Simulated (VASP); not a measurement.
**TmSb with r2SCAN + U: from relaxation to properties**

What structure does TmSb take at this level, and what are its properties? The steps: magnetic order: ferromagnetic, magnetic order: antiferromagnetic, q = (0, 0, 1/2), magnetic order: antiferromagnetic, q = (1/2, 1/2, 0), the orders side by side, full relaxation (r2SCAN + U), second relaxation, single point with fields (r2SCAN + U), bands along the symmetry lines (r2SCAN + U), total and projected DOS (r2SCAN + U), bands along the symmetry lines (r2SCAN + U + SOC), field gradients at the nuclei (r2SCAN + U) and independent-particle dielectric function (r2SCAN + U). Left out of this account: 1 further run (relaxation: a spoilt try). The start is a cell from a database of measured crystal structures.

Method: r2SCAN, DFT+U (Tm f 5 eV), spin-polarised from a ferromagnetic start (one magnetic atom a cell); plane waves and PAW (Tm, Sb), in the first sound run; inputs show where later runs differ, in VASP 6.6.1.

The database entry behind the starting cell differs from later determinations by our own check (an axis about 0.4 % long against later determinations), so it need not match the best structure at ambient conditions.

**1. The structure**

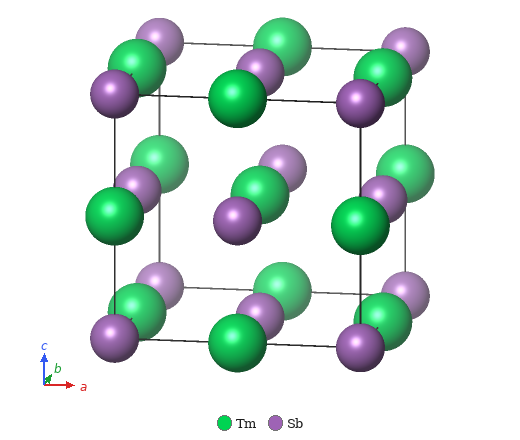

The cell as given, slightly off an axis (thulium green, antimony purple). This picture shows the conventional cell, with its axes. Some periodic images of atoms are drawn too.

Coordinates:

```cif
data_structure
_symmetry_space_group_name_H-M 'Fm-3m'
_symmetry_Int_Tables_number 225
_cell_length_a 6.1054
_cell_length_b 6.1054
_cell_length_c 6.1054
_cell_angle_alpha 90.000
_cell_angle_beta 90.000
_cell_angle_gamma 90.000
_cell_volume 227.58
loop_
_atom_site_label
_atom_site_type_symbol
_atom_site_symmetry_multiplicity
_atom_site_Wyckoff_symbol
_atom_site_fract_x
_atom_site_fract_y
_atom_site_fract_z
_atom_site_occupancy
Tm1 Tm 4 b 0.50000 0.00000 0.00000 1
Sb1 Sb 4 a 0.00000 0.00000 0.00000 1
```

**2. Magnetic order: ferromagnetic**

The properties of a magnet depend on its order, so a few collinear patterns are compared first on the cell as listed, beginning with all moments parallel. r2SCAN adds the kinetic-energy density, costs more than a GGA and is run with LASPH. A Hubbard U penalises fractional filling of the localised shell, which semilocal functionals favour.

INCAR

```
SYSTEM = TmSb
PREC = Accurate
ENCUT = 450
EDIFF = 1E-06
NELM = 150
ISMEAR = 0
SIGMA = 0.05
LREAL = .FALSE.
ALGO = Normal
METAGGA = R2SCAN
LASPH = .TRUE.
NBANDS = 23
ISPIN = 2
MAGMOM = 2 0
LDAU = .TRUE.
LDAUTYPE = 2
LDAUL = 3 -1
LDAUU = 5 0
LDAUJ = 0 0
LDAUPRINT = 1
LMAXMIX = 6
AMIX = 0.2
BMIX = 1E-04
AMIX_MAG = 0.8
BMIX_MAG = 1E-04
LORBIT = 11
LWAVE = .FALSE.
LCHARG = .FALSE.
KPAR = 4
ISIF = 2
```

POSCAR

```
TmSb
1.0
    0.0000000000      3.0527000000      3.0527000000
    3.0527000000      0.0000000000      3.0527000000
    3.0527000000      3.0527000000      0.0000000000
Tm Sb
1 1
Direct
    0.5000000000      0.5000000000      0.5000000000
    0.0000000000      0.0000000000      0.0000000000
```

KPOINTS

```
Automatic mesh
0
Gamma
6 6 6
0 0 0
```

Potentials, in the order of the species: Tm and Sb (PBE family, release 64).

On the command line:

```sh
$ mpirun -np 4 vasp_std
```

Output:

```text
[banner, memory and clock lines left out]
running    4 mpi-ranks, on    1 nodes
 distrk:  each k-point on    1 cores,    4 groups
 distr:  one band on    1 cores,    1 groups

 POSCAR found type information on POSCAR TmSb
 POSCAR found :  2 types and       2 ions
|                                                                             |
|               ----> ADVICE to this user running VASP <----                  |
|                                                                             |
|     You enforced a specific xc type in the INCAR file but a different       |
|     [... a line on the potential file left out ...]
|     I HOPE YOU KNOW WHAT YOU ARE DOING!                                     |
|                                                                             |

 LDA part: xc-table for (None), standard interpolation
 POSCAR, INCAR and KPOINTS ok, starting setup
 FFT: planning ... GRIDC
 FFT: planning ... GRID_SOFT
 FFT: planning ... GRID
 WAVECAR not read
 entering main loop
       N       E                     dE             d eps       ncg     rms          rms(c)
DAV:   1     0.114030281628E+03    0.11403E+03   -0.90128E+03  2147   0.638E+03
DAV:   2    -0.336782050188E+02   -0.14771E+03   -0.14081E+03  2111   0.768E+02
DAV:   3    -0.577426915056E+02   -0.24064E+02   -0.23559E+02  2026   0.129E+02
DAV:   4    -0.623024380517E+02   -0.45597E+01   -0.44817E+01  2671   0.471E+01
DAV:   5    -0.630478853455E+02   -0.74545E+00   -0.70400E+00  2474   0.174E+01    0.287E+01
DAV:   6    -0.595586868440E+02    0.34892E+01   -0.17758E+00  2265   0.276E+01    0.224E+01
DAV:   7    -0.596996913373E+02   -0.14100E+00   -0.63489E-01  2462   0.395E+01    0.173E+01
DAV:   8    -0.602321505311E+02   -0.53246E+00   -0.56281E+00  1913   0.548E+01    0.176E+01
DAV:   9    -0.612651730179E+02   -0.10330E+01   -0.19760E+00  2199   0.842E+01    0.119E+01
DAV:  10    -0.607220367120E+02    0.54314E+00   -0.15043E+00  2004   0.540E+01    0.739E+00
DAV:  11    -0.606661844229E+02    0.55852E-01   -0.24281E-01  2689   0.116E+01    0.761E+00
DAV:  12    -0.606473254204E+02    0.18859E-01   -0.46133E-02  2308   0.259E+00    0.106E+01
DAV:  13    -0.607279431213E+02   -0.80618E-01   -0.16720E-01  2364   0.833E+00    0.790E+00
DAV:  14    -0.607851520650E+02   -0.57209E-01   -0.82745E-02  2518   0.754E+00    0.268E+00
DAV:  15    -0.608128531489E+02   -0.27701E-01   -0.60594E-02  2201   0.961E+00    0.272E+00
DAV:  16    -0.608071226290E+02    0.57305E-02   -0.11778E-02  2207   0.424E+00    0.236E+00
DAV:  17    -0.608097044414E+02   -0.25818E-02   -0.21241E-03  2370   0.965E-01    0.129E+00
DAV:  18    -0.608148812988E+02   -0.51769E-02   -0.15586E-02  2637   0.141E+00    0.345E-01
DAV:  19    -0.608162680395E+02   -0.13867E-02   -0.19167E-03  2208   0.149E+00    0.331E-01
DAV:  20    -0.608161962301E+02    0.71809E-04   -0.67880E-04  2665   0.496E-01    0.366E-01
DAV:  21    -0.608163005692E+02   -0.10434E-03   -0.14772E-04  2437   0.278E-01    0.286E-01
DAV:  22    -0.608162051480E+02    0.95421E-04   -0.91526E-04  2421   0.446E-01    0.166E-01
DAV:  23    -0.608162907011E+02   -0.85553E-04   -0.45817E-05  2403   0.206E-01    0.113E-01
DAV:  24    -0.608162915611E+02   -0.85996E-06   -0.92989E-06  2346   0.310E-02
   1 F= -.60816292E+02 E0= -.60802804E+02  d E =-.269758E-01  mag=     1.7138
```

It took 43 s on 4 MPI ranks of Intel Xeon 6975P-C (Granite Rapids), shared host; peak memory 0.87 GiB.

Lines that name or quote the potential files are left out of all logs, and their timing lines are given in words.

Parts of OUTCAR (step 2):

```text
ion  position               nearest neighbor table
   1  0.500  0.500  0.500-   2 3.05   2 3.05   2 3.05   2 3.05   2 3.05   2 3.05
   2  0.000  0.000  0.000-   1 3.05   1 3.05   1 3.05   1 3.05   1 3.05   1 3.05

  LATTYP: Found a face centered cubic cell.
 ALAT       =     6.1054000000

 Subroutine GETGRP returns: Found 48 space group operations
 (whereof 48 operations were pure point group operations)

The static configuration has the point symmetry O_h .

 Found     16 irreducible k-points:

   k-points           NKPTS =     16   k-points in BZ     NKDIM =     16   number of bands    NBANDS=     23

   dimension x,y,z NGX =    30 NGY =   30 NGZ =   30
   dimension x,y,z NGXF=    60 NGYF=   60 NGZF=   60

   ENCUT  =  450.0 eV  33.07 Ry    5.75 a.u.   7.47  7.47  7.47*2*pi/ulx,y,z

   NELECT =      28.0000    total number of electrons

 k-points in reciprocal lattice and weights: Automatic mesh
   0.00000000  0.00000000  0.00000000       0.005
   0.16666667  0.00000000  0.00000000       0.037
   0.33333333  0.00000000  0.00000000       0.037
   0.50000000  0.00000000  0.00000000       0.019
   0.16666667  0.16666667  0.00000000       0.028
   0.33333333  0.16666667  0.00000000       0.111
   0.50000000  0.16666667  0.00000000       0.111
  -0.33333333  0.16666667  0.00000000       0.111
  -0.16666667  0.16666667  0.00000000       0.056
[...]
-0.33333333  0.33333333  0.16666667       0.111
  -0.33333333  0.50000000  0.16666667       0.056

atom =   1  type =  1  l = 3

 onsite density matrix

spin component  1

  0.9973  0.0000  0.0006 -0.0000 -0.0000 -0.0000  0.0000
  0.0000  0.9959 -0.0000  0.0000 -0.0000  0.0000 -0.0000
  0.0006 -0.0000  0.9970  0.0000  0.0000 -0.0000  0.0000
 -0.0000  0.0000  0.0000  0.9978 -0.0000 -0.0000  0.0000
 -0.0000 -0.0000  0.0000 -0.0000  0.9970  0.0000 -0.0006
 -0.0000  0.0000 -0.0000 -0.0000  0.0000  0.9965 -0.0000
  0.0000 -0.0000  0.0000  0.0000 -0.0006 -0.0000  0.9973

spin component  2

  0.6569 -0.0000 -0.2614  0.0000 -0.0000  0.0000  0.0000
 -0.0000  0.9934  0.0000 -0.0000  0.0000 -0.0000 -0.0000
 -0.2614  0.0000  0.7919  0.0000  0.0000  0.0000 -0.0000
  0.0000 -0.0000  0.0000  0.4545 -0.0000  0.0000  0.0000
 -0.0000  0.0000  0.0000 -0.0000  0.7919 -0.0000  0.2614
  0.0000 -0.0000  0.0000  0.0000 -0.0000  0.9944  0.0000
  0.0000 -0.0000 -0.0000  0.0000  0.2614  0.0000  0.6569

 occupancies and eigenvectors

  o =  0.4545  v =  0.0000  0.0000  0.0000  0.0000  0.0000  0.0000  0.0000  0.7906  0.0000  0.6124 -0.0006  0.0001 -0.0000 -0.0002      0.0000  0.0000  0.0000  0.0000  0.0000  0.0000  0.0000  0.0000  0.0000  0.0000  0.0000  0.0000  0.0000  0.0000
  o =  0.4545  v =  0.0000  0.0000  0.0000  0.0000  0.0000  0.0000  0.0000  0.0002 -0.0000  0.0002  0.0472 -0.6117  0.0000  0.7897      0.0000  0.0000  0.0000  0.0000  0.0000  0.0000  0.0000  0.0000  0.0000  0.0000  0.0000  0.0000  0.0000  0.0000
  o =  0.4545  v =  0.0000  0.0000  0.0000  0.0000  0.0000  0.0000  0.0000  0.0005 -0.0000  0.0003  0.9989  0.0289 -0.0000 -0.0373      0.0000  0.0000  0.0000  0.0000  0.0000  0.0000  0.0000  0.0000  0.0000  0.0000  0.0000  0.0000  0.0000  0.0000
  o =  0.9934  v =  0.0000  0.0000  0.0000  0.0000  0.0000  0.0000  0.0000  0.0000 -1.0000 -0.0000 -0.0000  0.0000 -0.0000  0.0000      0.0000  0.0000  0.0000  0.0000  0.0000  0.0000  0.0000  0.0000  0.0000  0.0000  0.0000  0.0000  0.0000  0.0000
  o =  0.9944  v =  0.0000  0.0000  0.0000  0.0000  0.0000  0.0000  0.0000 -0.0000 -0.0000  0.0000  0.0000  0.0136  0.9999  0.0105      0.0000  0.0000  0.0000  0.0000  0.0000  0.0000  0.0000  0.0000  0.0000  0.0000  0.0000  0.0000  0.0000  0.0000
  o =  0.9944  v =  0.0000  0.0000  0.0000  0.0000  0.0000  0.0000  0.0000  0.0004  0.0000 -0.0005 -0.0000  0.7905 -0.0172  0.6123      0.0000  0.0000  0.0000  0.0000  0.0000  0.0000  0.0000  0.0000  0.0000  0.0000  0.0000  0.0000  0.0000  0.0000
  o =  0.9944  v =  0.0000  0.0000  0.0000  0.0000  0.0000  0.0000  0.0000  0.6124  0.0000 -0.7906 -0.0000 -0.0005  0.0001 -0.0004      0.0000  0.0000  0.0000  0.0000  0.0000  0.0000  0.0000  0.0000  0.0000  0.0000  0.0000  0.0000  0.0000  0.0000
  o =  0.9959  v =  0.0000  1.0000 -0.0000  0.0000  0.0000 -0.0000  0.0000  0.0000  0.0000  0.0000  0.0000  0.0000  0.0000  0.0000      0.0000  0.0000  0.0000  0.0000  0.0000  0.0000  0.0000  0.0000  0.0000  0.0000  0.0000  0.0000  0.0000  0.0000
  o =  0.9965  v =  0.0000 -0.0000 -0.0000  0.0000  0.2881 -0.9313  0.2231  0.0000  0.0000  0.0000  0.0000  0.0000  0.0000  0.0000      0.0000  0.0000  0.0000  0.0000  0.0000  0.0000  0.0000  0.0000  0.0000  0.0000  0.0000  0.0000  0.0000  0.0000
  o =  0.9965  v =  0.0000  0.0000  0.0000  0.0000 -0.7362 -0.3644 -0.5703  0.0000  0.0000  0.0000  0.0000  0.0000  0.0000  0.0000      0.0000  0.0000  0.0000  0.0000  0.0000  0.0000  0.0000  0.0000  0.0000  0.0000  0.0000  0.0000  0.0000  0.0000
  o =  0.9965  v = -0.6124  0.0000  0.7906 -0.0000 -0.0000 -0.0000  0.0000  0.0000  0.0000  0.0000  0.0000  0.0000  0.0000  0.0000      0.0000  0.0000  0.0000  0.0000  0.0000  0.0000  0.0000  0.0000  0.0000  0.0000  0.0000  0.0000  0.0000  0.0000
  o =  0.9978  v =  0.0000 -0.0000  0.0000  0.9836 -0.1105  0.0000  0.1427  0.0000  0.0000  0.0000  0.0000  0.0000  0.0000  0.0000      0.0000  0.0000  0.0000  0.0000  0.0000  0.0000  0.0000  0.0000  0.0000  0.0000  0.0000  0.0000  0.0000  0.0000
  o =  0.9978  v =  0.0000 -0.0000  0.0000  0.1805  0.6023  0.0000 -0.7776  0.0000  0.0000  0.0000  0.0000  0.0000  0.0000  0.0000      0.0000  0.0000  0.0000  0.0000  0.0000  0.0000  0.0000  0.0000  0.0000  0.0000  0.0000  0.0000  0.0000  0.0000
  o =  0.9978  v = -0.7906  0.0000 -0.6124  0.0000  0.0000  0.0000 -0.0000  0.0000  0.0000  0.0000  0.0000  0.0000  0.0000  0.0000      0.0000  0.0000  0.0000  0.0000  0.0000  0.0000  0.0000  0.0000  0.0000  0.0000  0.0000  0.0000  0.0000  0.0000

 average (electrostatic) potential at core
       1 -40.8199       2 -91.8650

 E-fermi :   4.3167

 spin component 1
 k-point     1 :       0.0000    0.0000    0.0000
  band No.  band energies     occupation
    ...
      8      -1.1379      1.00000
      9      -0.3094      1.00000
     10      -0.3093      1.00000
     11      -0.3093      1.00000
     12      -0.2732      1.00000
     13       5.5382      0.00000
     14       5.5382      0.00000
     15       5.5382      0.00000
     16       6.6486      0.00000
     17       6.6486      0.00000
    ...

 k-point     2 :       0.1667    0.0000    0.0000
  band No.  band energies     occupation
    ...
      9      -0.3154      1.00000
     10      -0.3154      1.00000
     11      -0.3090      1.00000
     12      -0.2692      1.00000
     13       3.5315      1.00000
     14       4.4095      0.00437
     15       4.4095      0.00437
     16       7.1045      0.00000
     17       7.1046      0.00000
     18       7.1512      0.00000
    ...

 k-point     3 :       0.3333    0.0000    0.0000
  band No.  band energies     occupation
    ...
     11      -0.3083      1.00000
     12      -0.2609      1.00000
     13       1.2138      1.00000
     14       3.3489      1.00000
     15       3.3489      1.00000
     16       7.6301      0.00000
     17       8.1102      0.00000
     18       8.1103      0.00000
     19      10.8589      0.00000
     20      11.1268      0.00000
    ...

 k-point     4 :       0.5000    0.0000    0.0000
  band No.  band energies     occupation
    ...
     11      -0.3079      1.00000
     12      -0.2555      1.00000
     13       0.0866      1.00000
     14       2.9739      1.00000
     15       2.9739      1.00000
     16       8.6763      0.00000
     17       9.0057      0.00000
     18       9.0058      0.00000
     19       9.0098      0.00000
     20      11.3558      0.00000
    ...

 k-point     5 :       0.1667    0.1667    0.0000
  band No.  band energies     occupation
    ...
      9      -0.3155      1.00000
     10      -0.3150      1.00000
     11      -0.3150      1.00000
     12      -0.2678      1.00000
     13       3.0637      1.00000
     14       4.5969      0.00000
     15       4.5970      0.00000
     16       6.0221      0.00000
     17       7.5352      0.00000
     18       8.2575      0.00000
    ...

 k-point     6 :       0.3333    0.1667    0.0000
  band No.  band energies     occupation
    ...
     11      -0.3157      1.00000
     12      -0.2607      1.00000
     13       1.7263      1.00000
     14       3.3942      1.00000
     15       3.8179      1.00000
     16       6.4132      0.00000
     17       8.2210      0.00000
     18       8.6525      0.00000
     19       9.6704      0.00000
     20      10.3795      0.00000
    ...

  Total        0.9778042      0.9778042      0.9778042     -0.0000000      0.0000000      0.0000000
  in kB       27.5346838     27.5346838     27.5346838     -0.0000000      0.0000000      0.0000000
  external PRESSURE =      27.5346838 kB  Pullay stress =       0.0000000 kB

  energy-cutoff  :      450.00
  volume of cell :       56.90
      direct lattice vectors                 reciprocal lattice vectors
     0.000000000  3.052700000  3.052700000    -0.163789432  0.163789432  0.163789432
     3.052700000  0.000000000  3.052700000     0.163789432 -0.163789432  0.163789432
     3.052700000  3.052700000  0.000000000     0.163789432  0.163789432 -0.163789432

 POSITION                                       TOTAL-FORCE (eV/Angst)
 -----------------------------------------------------------------------------------
      3.05270      3.05270      3.05270        -0.000000     -0.000000      0.000000
      0.00000      0.00000      0.00000         0.000000      0.000000     -0.000000
 -----------------------------------------------------------------------------------
    total drift:                                0.000000     -0.000000      0.000000

  FREE ENERGIE OF THE ION-ELECTRON SYSTEM (eV)
  ---------------------------------------------------
  free  energy   TOTEN  =       -60.8162915611 eV

  energy  without entropy=      -60.7893157261  energy(sigma->0) =      -60.80280364

 total charge
# of ion       s       p       d       f       tot
--------------------------------------------------
    1        2.118   5.946   0.432  12.311  20.807
    2        1.104   1.495   0.011   0.000   2.609
--------------------------------------------------
tot          3.222   7.441   0.443  12.311  23.416

 magnetization (x)
# of ion       s       p       d       f       tot
--------------------------------------------------
    1        0.002  -0.029   0.005   1.638   1.616
    2       -0.000   0.009   0.000   0.000   0.009
--------------------------------------------------
tot          0.002  -0.020   0.005   1.638   1.625

[... 6 further parts left out ...]
```

The k-mesh is coarse for a metal. DFT+U on an f shell has many metastable occupations, and no search among them was made. The PAW data sets were made with PBE, which is usual practice but a small mismatch for other functionals. At this level the cell is under a pressure of 2.8 GPa, so at these settings it is away from equilibrium.

Numbers from this step:

```yaml
scf_cycles: 24
electrons: 28
bands: 23
irreducible_k_points: 16
symmetry_operations: 48
free_energy_toten: -60.8163 eV
energy_at_zero_smearing: -60.8028 eV
fermi_energy: 4.317 eV
pressure: 2.753 GPa
moment_of_the_cell_from_the_last_line_of_the_log: 1.714 μB
metallic: yes
```

Spin moment in the PAW sphere by atom:

| atom | spin moment in the PAW sphere (μB) |
| --- | --- |
| Tm1 | 1.62 |
| Sb2 | 0.01 |

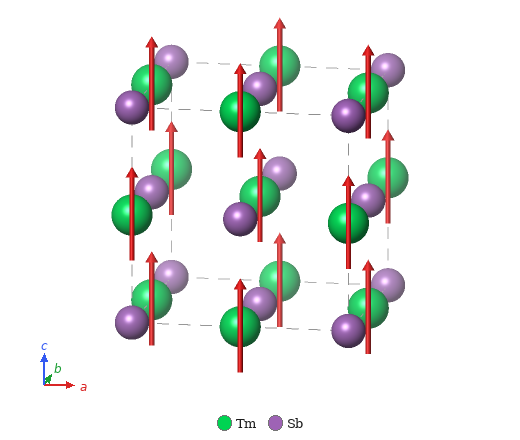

Spin moment in the PAW sphere as arrows, the longest 1.62 μB. Up and down stand for the sign. Arrows give size and sign along the axis of quantisation, drawn up and down the page. Some periodic images of atoms are drawn too.

The run ends ferromagnetic with a largest moment of 1.62 μB, and the mesh shows no gap.

(Part 1 of 11 ends here.)

[Lines on the potential files, build, host, timing and source positions are cut from VASP's logs without a mark.]

[Logs are printed without paths, hosts, clocks, repeated set-up lines and the standing remarks that a program may print on its own settings, such as how far it seeks lower states.]

[Hosts, paths, dates, database ids (printed as entryN), source tags and the programs' standing remarks are cut or masked in the printed files.]

[A measured line is paired with the nearest computed mode of its activity, which favours agreement.]

[In band tables of VASP the shares of atoms and orbitals are scaled to a sum of 1 inside the atoms' spheres.]
